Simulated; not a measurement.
# KNa₂ seen along its three axes

KNa₂ (space group P6₃/mmc, No. 194), with a = 7.392 Å and c = 12.150 Å. Cell and atoms were relaxed with PBE.

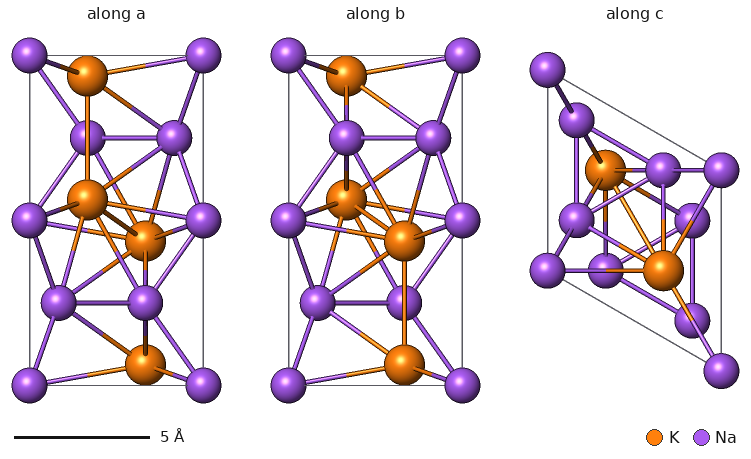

Down c the outline of the cell is a rhombus with angles of 60° and 120°, 7.39 Å on a side. The other two views show the cell's height c = 12.15 Å.

Atoms that lie behind one another merge in such a view: the 22 balls drawn show at 14 places down a, 14 places down b and 12 places down c.

The structure is taken as given: this run doesn't tell whether it is the form that the compound takes at room conditions.

Measured cost: 1.8 min on 1 thread of Arm Neoverse V2, shared host (cell relaxation, PBE, KNa2, 12 atoms, k-mesh 6×6×3, cutoff 420 eV).
